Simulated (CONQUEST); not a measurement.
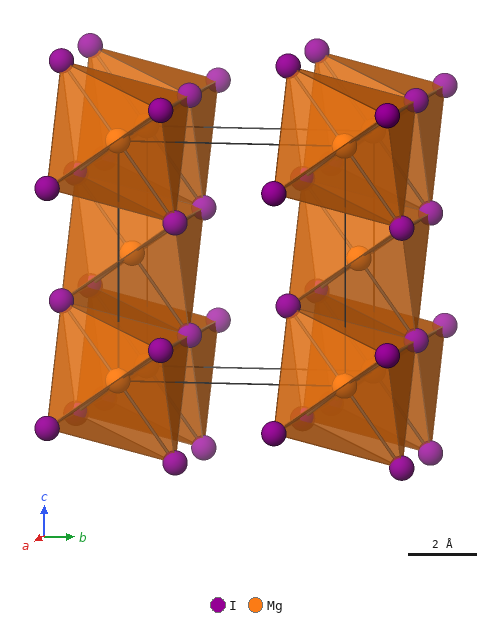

**Figure 1.** The structure (polyhedral view of the cell of the calculation, seen slightly off an axis; polyhedra are completed across the faces of the cell).

## MgI2: density-of-states run

MgI2 (P1, 6 atoms in the cell), computed with Kohn-Sham DFT of a periodic cell, LDA, PseudoDojo NC LDA, no spin polarisation (CONQUEST 1.3).

The structure derives from an entry of the Crystallography Open Database. It belongs to a series of runs on one base structure; here: atoms moved at random by about 0.02 A.

## Input file
```
IO.Title MgI2
IO.Coordinates coords.dat
IO.FractionalAtomicCoords T
IO.Iprint 2
IO.Iprint_init 1
General.NumberOfSpecies 2
General.PseudopotentialType hamann
AtomMove.TypeOfRun static
AtomMove.FullStress T
Grid.GridCutoff 80
DM.SolutionMethod diagon
Diag.MPMesh T
Diag.GammaCentred T
Diag.MPMeshX 6
Diag.MPMeshY 4
Diag.MPMeshZ 3
Diag.kT 0.00183747
minE.SCTolerance 1e-6
SC.MaxIters 100
IO.AtomChargeOutput T
IO.writeDOS T
IO.write_proj_DOS T
%block ChemicalSpeciesLabel
1 126.900 I
2 24.310 Mg
%endblock
```

Hardware: 1 thread of Intel Xeon (Sapphire Rapids), 16 GiB of memory available, shared host.

Launched with:
```bash
Conquest, then PostProcessCQ with the Process lines added to Conquest_input
```

## The program's output
```
Simulation cell dimensions:     7.8235 a0 x    13.0013 a0 x    13.5506 a0

      Atomic coordinates (a0)
         Atom         X         Y         Z  Species
            1    0.0338    9.7406    4.4494        1
            2    3.9455    9.7406   11.2247        1
            3    3.8876    3.2380    2.2218        1
            4    7.7994    3.2380    8.9971        1
            5    0.0102   12.9602    0.0154        2
            6    3.9219   12.9602    6.7907        2

         Monkhorst-Pack mesh:   6 x   4 x   3 gamma-centred
        This calculation includes non-local pseudopotentials,
         with a maximum core radius of      9.03060065

    Job title: MgI2
    Job to be run: static calculation

    Ground state search:
      Support functions represented with PAO basis
      1:1 PAO to SF mapping
      Non-spin-polarised electrons
      Solving for the K matrix using diagonalisation
      Using Fermi-Dirac smearing

    Integration grid size:     32 x   60 x   60

    Integration grid spacing:  0.244 a0 x 0.217 a0 x 0.226 a0

    Number of species:  2
    --------------------------------------------------------
    |   #  mass (au)  Charge (e)  SF Rad (a0)  NSF  Label  |
    --------------------------------------------------------
    |   1    126.900       7.000        6.846   13  I      |
    |   2     24.310      10.000        9.290    9  Mg     |
    --------------------------------------------------------
          SCF tolerance:                 0.00000100
          SCF iterations:               100

    LibXC version:  6. 2. 2
    Using the LDA functional Slater exchange
    Using the LDA functional Perdew & Wang

           radial cut-off to be used is taken to be max PAO cut-off radius for this species:    6.503269

           greatest ang. mom. for making density from PAOs:  2

           radial cut-off to be used is taken to be max PAO cut-off radius for this species:    9.030601

           greatest ang. mom. for making density from PAOs:  1
    Minimum blocs/proc is     1800. Maximum blocs/proc is     1800
    set_atom_dens: In set_atomic_density, electrons :      48.000000000000
 matrix_size & matrix_size_padH =           70          70

    Screened ion int: energy:    -128.422088843445 Ha

    new_SC_potl: Starting.  Tolerance:  0.10000E-05

    PulayMixSC: Starting Pulay mixing, A_up =  0.500 A_dn =  0.500
    PulayMixSC: Spin non-polarised calculation.
          Harris-Foulkes Energy            :      -170.811073486050589 Ha
          (TS=0 as O(N) or entropic contribution is negligible)
          DFT Total Energy                 :      -170.777602454325404 Ha
          Total number of electrons        :        48.000000000000121
    PulayMixSC: Pulay iteration     1 residual:              0.13830E-02
          Harris-Foulkes Energy            :      -170.795170896855609 Ha
          (TS=0 as O(N) or entropic contribution is negligible)
          DFT Total Energy                 :      -170.788258953950390 Ha
          Total number of electrons        :        48.000039361927939
    PulayMixSC: Pulay iteration     2 residual:              0.63497E-03
          Harris-Foulkes Energy            :      -170.793334618684014 Ha
          (TS=0 as O(N) or entropic contribution is negligible)
          DFT Total Energy                 :      -170.789631836249754 Ha
          Total number of electrons        :        48.000060193502222
    PulayMixSC: Pulay iteration     3 residual:              0.29610E-03
          Harris-Foulkes Energy            :      -170.792144458648039 Ha
          (TS=0 as O(N) or entropic contribution is negligible)
          DFT Total Energy                 :      -170.792033378299607 Ha
          Total number of electrons        :        48.000071393414032
    PulayMixSC: Pulay iteration     4 residual:              0.86096E-04
          Harris-Foulkes Energy            :      -170.792105387788695 Ha
          (TS=0 as O(N) or entropic contribution is negligible)
          DFT Total Energy                 :      -170.792103489074179 Ha
          Total number of electrons        :        48.000076224034586
    PulayMixSC: Pulay iteration     5 residual:              0.15004E-04
          Harris-Foulkes Energy            :      -170.792104534835147 Ha
          (TS=0 as O(N) or entropic contribution is negligible)
          DFT Total Energy                 :      -170.792104487105689 Ha
          Total number of electrons        :        48.000076919222955
    PulayMixSC: Pulay iteration     6 residual:              0.12440E-05
          Harris-Foulkes Energy            :      -170.792104519122574 Ha
          (TS=0 as O(N) or entropic contribution is negligible)
          DFT Total Energy                 :      -170.792104517438759 Ha
          Total number of electrons        :        48.000076912434658
    PulayMixSC: Pulay iteration     7 residual:              0.34650E-06
    PulayMixSC: Reached SCF tolerance of  0.34650E-06 after      7 iterations
      | Number of electrons      =        48.000077
      |* band energy as 2Tr[K.H] =       -45.494330027623754 Ha
      |  screened ion-ion energy =      -128.422088843444755 Ha
      |  Ha correction           =         1.385676123985839 Ha
      |  XC correction           =         1.738639452889356 Ha
      |* Harris-Foulkes energy   =      -170.792104519122574 Ha
      |* DFT total energy        =      -170.792104517438759 Ha
      |  estimated accuracy      =        -0.000000001683816 Ha
    get_E_and_F: Change in energy during last step of electronic optimisation:  0.15713E-07

    BIBLIOGRAPHY: Please consider citing the following references in the conquest.bib file

    CONQUEST:         Bowler2002pt, Miyazaki2004, Nakata2020
    Basis:            Bowler2019
    DM:               Bowler:2006xr
    Pseudopotentials: Hamann2013, Bowler2019
    XC references from LibXC:
      P. A. M. Dirac.,  Math. Proc. Cambridge Philos. Soc. 26, 376 (1930)
```

## File PostProcessCQ.log
```
CONQUEST charge density conversion and STM image simulation

D. R. Bowler (UCL) and A. Nakata (NIMS)

  Creating projected density of states (pDOS); also generating DOS

  Calculating density of states (DOS)
    Reading k-points from eigenvalues file, not setting from input file
    Fermi level:     -0.11679 Ha   (=    -3.178 eV)
  Reading bands between   -0.100E+13Ha and    0.100E+13Ha
  Bands     1 to    70 were written out by CONQUEST
  DOS lower limit set by user:     -0.56680 Ha
  DOS upper limit set by user:      0.23320 Ha
  Sigma set by user:     0.005000 Ha
  Dividing DOS into   501 bins of width     0.001680 Ha
 iDOS_low is    12.000000009600106
  DOS between      -0.587 Ha and Ef integrates to       24.000 electrons
  DOS between      -0.587 Ha and       0.253 Ha integrates to       57.491 electrons

  Calculating projected density of states (DOS)
    Resolving in l
    Producing pDOS for all atoms in cell
  Opening block file: hilbert_make_blk.dat
  Original run on        1 processors
  Results of integrating pDOS between      -0.587 and       0.253 Ha (electrons per atom).
       Atom       Total        l=0        l=1        l=2
          1       5.310      0.035      5.199      0.076
          2       5.310      0.035      5.199      0.076
          3       5.308      0.034      5.198      0.075
          4       5.308      0.034      5.198      0.075
          5       1.382      0.561      0.821      0.000
          6       1.382      0.561      0.821      0.000
  Integrated pDOS:      24.000 electrons
```

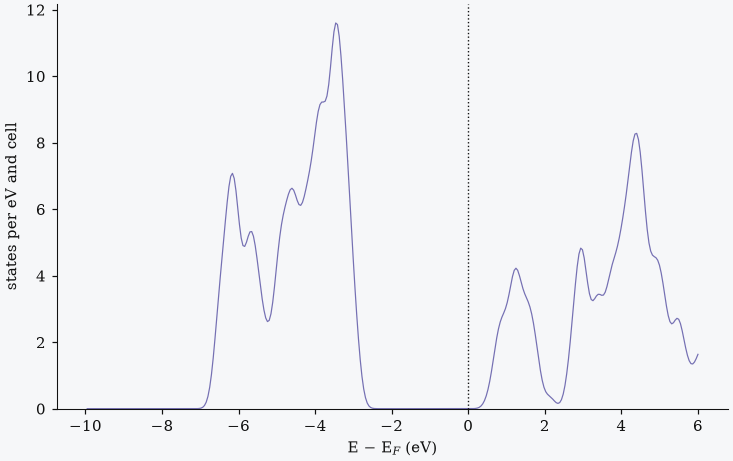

**Figure 2.** Density of states from the levels on the mesh of the run, whose fine structure reflects that mesh, with energies from the Fermi level of the run. At the top of the window the curve may fall because the computed bands end.

## Key numbers

- outcome: converged
- space group (tolerance 0.01 Å): P1 (1)
- electrons treated: 48
- free energy: −4647.4899 eV
- Fermi energy of the self-consistent step: −3.178 eV
- gap on the k-point mesh: 3.39 eV
- wall time: 16 s
- peak memory: 0.38 GiB
